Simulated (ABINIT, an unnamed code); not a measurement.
# A GW chain in ABINIT: NaHO (R3m), part 3 of 3

How does a plane-wave GW calculation on NaHO (R3m) run from the first input to the gap?

ABINIT 10.8.3.22 (patched build); LDA and many-body steps on it, plane waves. Known limits of the many-body steps: not at the basis limit; coarse k mesh.

So far. Step 4 (Empty states on the mesh, 4×4×4 mesh, 27 bands): On this mesh the gap is 3.075 eV. Step 5 (Screening, 4×4×4 mesh, 23 bands, screening to 98 eV): Local fields lower ε∞ by 8 %. On a Γ-centred mesh this coarse the value itself is usually too large, while a short band sum pulls it down.

### Step 6. Self-energy, 4×4×4 mesh, 23 bands, screening to 98 eV

The self-energy is evaluated for the states that the input lists, and the levels follow from it, in one-shot runs by the linearised quasiparticle equation.

This step: G0W0 on LDA, plane waves, norm-conserving pseudopotentials.

run.abi reads:

```
acell 3*1.0 Angstrom
rprim 
  1.905653384186 1.100229494321 2.540512334809
  -1.905653384186 1.100229494321 2.540512334809
  -0.000000000000 -2.200458988704 2.540512334782
ntypat 3
znucl 11 1 8
natom 3
typat 1 2 3
xred 
  0.014030000000 0.014030000000 0.014030000000
  0.613306000000 0.613306000000 0.613306000000
  0.485869000000 0.485869000000 0.485869000000
pp_dirpath "pseudos"
pseudos "Na.upf, H.upf, O.upf"
ecut 38
ngkpt 4 4 4
nshiftk 1
shiftk 0 0 0
kptopt 1
chksymbreak 0
istwfk *1
occopt 1
irdwfk 1
optdriver 4
nband 23
gwcalctyp 0
ecutsigx 38
symsigma 1
nkptgw 1
kptgw 
  0.0000000000 0.0000000000 0.0000000000
bdgw 
  7 11
ecuteps 3.6
irdscr 1
ppmodel 1
indata_prefix "in"
outdata_prefix "out"
tmpdata_prefix "tmp"
```

The run is started by

```
abinit run.abi > log
```

Numbers of over 12 decimals in the logs are rounded to 6 here.

Output:

```text
.Version 10.8.3.22 of ABINIT. v10.8.2 released Aug 2026.

 Symmetries : space group R3 m (#160); Bravais hR (rhombohedral)
[... echo of the input left out ...]
== DATASET  1 ==================================================================
-   mpi_nproc: 1, omp_nthreads: -1 (-1 if OMP is not activated)

--- !DatasetInfo
iteration_state: {dtset: 1, }
dimensions: {natom: 3, nkpt: 13, mband: 23, nsppol: 1, nspinor: 1, nspden: 1, mpw: 2428, }
cutoff_energies: {ecut:  38.0, pawecutdg:  -1.0, }
electrons: {nelect:   1.60000000E+01, charge:   0.00000000E+00, occopt:   1.00000000E+00, tsmear:   1.00000000E-02, }

 SIGMA: Calculation of the GW corrections

 Based on a program developped by R.W. Godby, V. Olevano, G. Onida, and L. Reining.
 Incorporated in ABINIT by V. Olevano, G.-M. Rignanese, and M. Torrent.
.Using double precision arithmetic ; gwpc =  8

[... cell and pseudopotentials left out ...]
--------------------------------------------------------------------------------

 ==== K-mesh for the wavefunctions ====
 Number of points in the irreducible wedge :    13
[... list of points left out ...]
 Together with  6 symmetry operations and time-reversal symmetry
 yields    64 points in the full Brillouin Zone.

 ==== Q-mesh for screening function ====
 Number of points in the irreducible wedge :    13
[... list of points left out ...]
 Together with  6 symmetry operations and time-reversal symmetry
 yields    64 points in the full Brillouin Zone.

 vcoul_init : cutoff-mode = AUXILIARY_FUNCTION
 q-points for optical limit:   1
     1)      0.000010    0.000020    0.000030
 setmesh: FFT mesh size selected  =    36x   36x   36
          total number of points  =        46656

 Number of electrons calculated from density =   16.0000; Expected =   16.0000
 average of density, n =  0.074186
 r_s =    1.4764
 omega_plasma =   26.2735 [eV]

 === KS Band Gaps ===
  >>>> For spin  1
   Minimum direct gap =   3.0749 [eV], located at k-point      :   0.0000  0.0000  0.0000
   Fundamental gap    =   3.0749 [eV], Top of valence bands at :   0.0000  0.0000  0.0000
                                       Bottom of conduction at :   0.0000  0.0000  0.0000
 SIGMA fundamental parameters:
 PLASMON POLE MODEL  1
 number of plane-waves for SigmaX                 2413
 number of plane-waves for SigmaC and W             65
 number of plane-waves for wavefunctions          2413
 number of bands                                    23
 number of independent spin polarizations            1
 number of spinorial components                      1
 number of k-points in IBZ                          13
 number of q-points in IBZ                          13
 number of symmetry operations                       6
 number of k-points in BZ                           64
 number of q-points in BZ                           64
 number of frequencies for dSigma/dE                 9
 frequency step for dSigma/dE [eV]                0.25
 number of omega for Sigma on real axis              0
 max omega for Sigma on real axis  [eV]           0.00
 zcut for avoiding poles [eV]                     0.10

 EPSILON^-1 parameters (SCR file):
 dimension of the eps^-1 matrix on file             65
 dimension of the eps^-1 matrix used                65
 number of plane-waves for wavefunctions          2413
 number of bands                                    23
 number of q-points in IBZ                          13
 number of frequencies                               2
 number of real frequencies                          1
 number of imag frequencies                          1

 matrix elements of self-energy operator (all in [eV])

 Perturbative Calculation

--- !SelfEnergy_ee
iteration_state: {dtset: 1, }
kpoint     : [   0.000,    0.000,    0.000, ]
spin       : 1
KS_gap     :    3.075
QP_gap     :    6.007
Delta_QP_KS:    2.932
data: !SigmaeeData |
     Band     E0 <VxcDFT>   SigX SigC(E0)      Z dSigC/dE  Sig(E)    E-E0       E
        7  -0.702 -18.927 -24.865   4.467   0.787  -0.271 -20.085  -1.158  -1.860
        8  -0.702 -18.927 -24.865   4.467   0.787  -0.271 -20.085  -1.158  -1.860
        9   2.373 -10.279  -5.721  -2.507   0.865  -0.156  -8.505   1.774   4.147
       10  12.151  -7.750  -2.331  -2.966   0.865  -0.156  -5.627   2.124  14.275
       11  12.151  -7.750  -2.331  -2.966   0.865  -0.156  -5.627   2.124  14.275

== END DATASET(S) ==============================================================
================================================================================

 -outvars: echo values of variables after computation  --------
           etotal      0.0000000000E+00
            nband          23
             nkpt          13
          spgroup         160
 [... the other variables as echoed above ...]

 Calculation completed.
```

This step gave:

| Item | Value |
| --- | --- |
| G0W0 gap on the points computed | 6.007 eV |
| starting gap on the mesh | 3.075 eV |
| k of the valence top | 0, 0, 0 |
| k of the conduction bottom | 0, 0, 0 |
| Z at the valence top | 0.787 |
| Z at the conduction bottom | 0.865 |
| least direct G0W0 gap on the computed points | 6.007 eV |

The gap on the mesh goes from 3.07 eV to 6.01 eV, a correction of +2.93 eV.

Limits: finite bands, cutoff and mesh; coarse k mesh. v1 is the top filled band, c1 the lowest empty one. The levels before and after the correction (eV, zero at the valence-band top of each column):

```csv
,conduction bottom,valence top
Kohn-Sham,3.07,0.00
G0W0,6.01,0.00
```

```csv
,level,energy (eV)
Kohn-Sham,Γ v2-v1,0.000
Kohn-Sham,Γ c1,3.075
Kohn-Sham,Γ c2-c3,12.854
G0W0,Γ v2-v1,0.000
G0W0,Γ c1,6.007
G0W0,Γ c2-c3,16.135
```

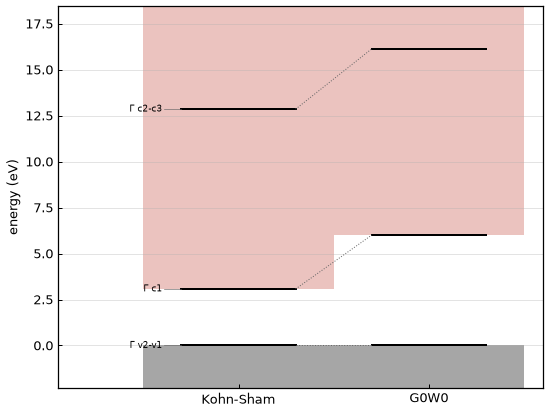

Levels before and after the correction. Shaded: valence and conduction bands.

### Step 8. What came out

```json
{
  "LDA gap": "3.07 eV, direct",
  "G0W0 gap on the mesh": "6.01 eV",
  "GW settings": "4×4×4 mesh, 23 bands, screening to 98 eV, Godby-Needs plasmon pole",
  "known limits": "not at the basis limit; coarse k mesh"
}
```

In words: G0W0 moves the gap on the mesh from 3.07 eV to 6.01 eV (+2.93 eV), with Z of 0.79 and 0.86 at the edges. Local fields lower the RPA ε∞ on this mesh from 2.56 to 2.36; a Γ-centred mesh this coarse tends to raise both, most where the direct gap is narrow, while a short band sum lowers them. Only 1 of the mesh's irreducible points was corrected, so a valley elsewhere could overtake. Bands and cutoff are finite, so the gap is not at the basis limit. The miss can reach some tenths of an eV and take either sign; the mesh is an error of its own. In the G0W0 run levels were corrected at 1 k point alone, so a gap called «on the mesh» is the least over those, and an edge elsewhere would be missed. The 4×4×4 mesh is coarse for this cell, which bears on the long-range parts of exchange and screening.

[Paths, hosts, dates, memory and timing lines, banners, echoed tables and standing remarks are left out of the program output.]

[Logs are printed without paths, hosts, clocks, repeated set-up lines and the standing remarks that a program may print on its own settings, such as how far it seeks lower states.]

[Runs of the session that timed out or met a known fault of the program may be left out.]

[Hosts, paths, dates, database ids (printed as entryN), source tags and the programs' standing remarks are cut or masked in the printed files.]

[G0W0 gaps are taken among the corrected bands and points alone; a level outside them can change the order at an edge.]

[Where the unnamed code stands beside ABINIT at settings called matched, ABINIT's density can come from a denser mesh and the files from another edition; pairs whose starting gaps differed by over 0.03 eV were left out, so agreement reads better than it is.]
